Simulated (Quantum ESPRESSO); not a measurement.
# Atoms in AgCl

AgCl, cubic, space group Fm3̄m (No. 225); a = 5.447 Å. This is the relaxed structure, by PBEsol in Quantum ESPRESSO.

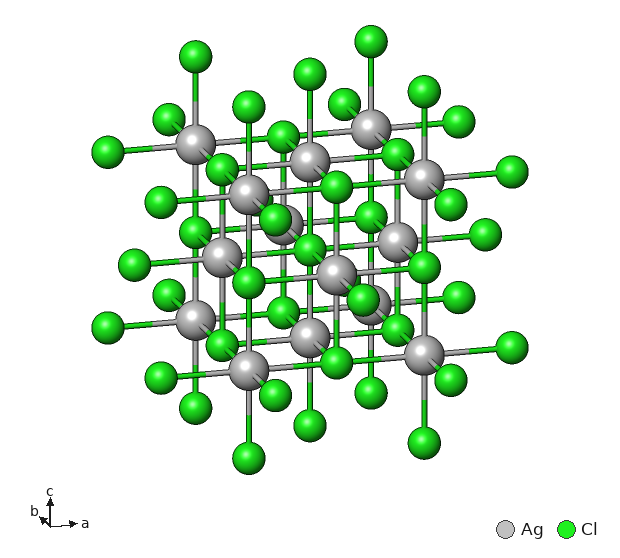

Atoms beyond the cell are drawn where they complete the neighbours of those inside.

## Questions

1. By how many Cl atoms is Ag surrounded, and in which shape?
2. And seen from Cl: to which atoms is it bound?
3. Which formula do these two numbers give?

## Answers

1. Six Cl, at the corners of a regular octahedron, 2.72 Å away.
2. To six Ag.
3. Each Ag has 6 bonds to Cl and each Cl has 6 to Ag, so there is 6/6 = 1 Cl for each Ag: AgCl.

Run time: 13 s on 8 MPI ranks of Arm Neoverse V2, shared host (Quantum ESPRESSO's pw.x, cell relaxation, PBEsol, AgCl, 2 atoms, k-mesh 6×6×6, cutoff 1115.7 eV).

[This study's Quantum ESPRESSO runs used version 7.5.]
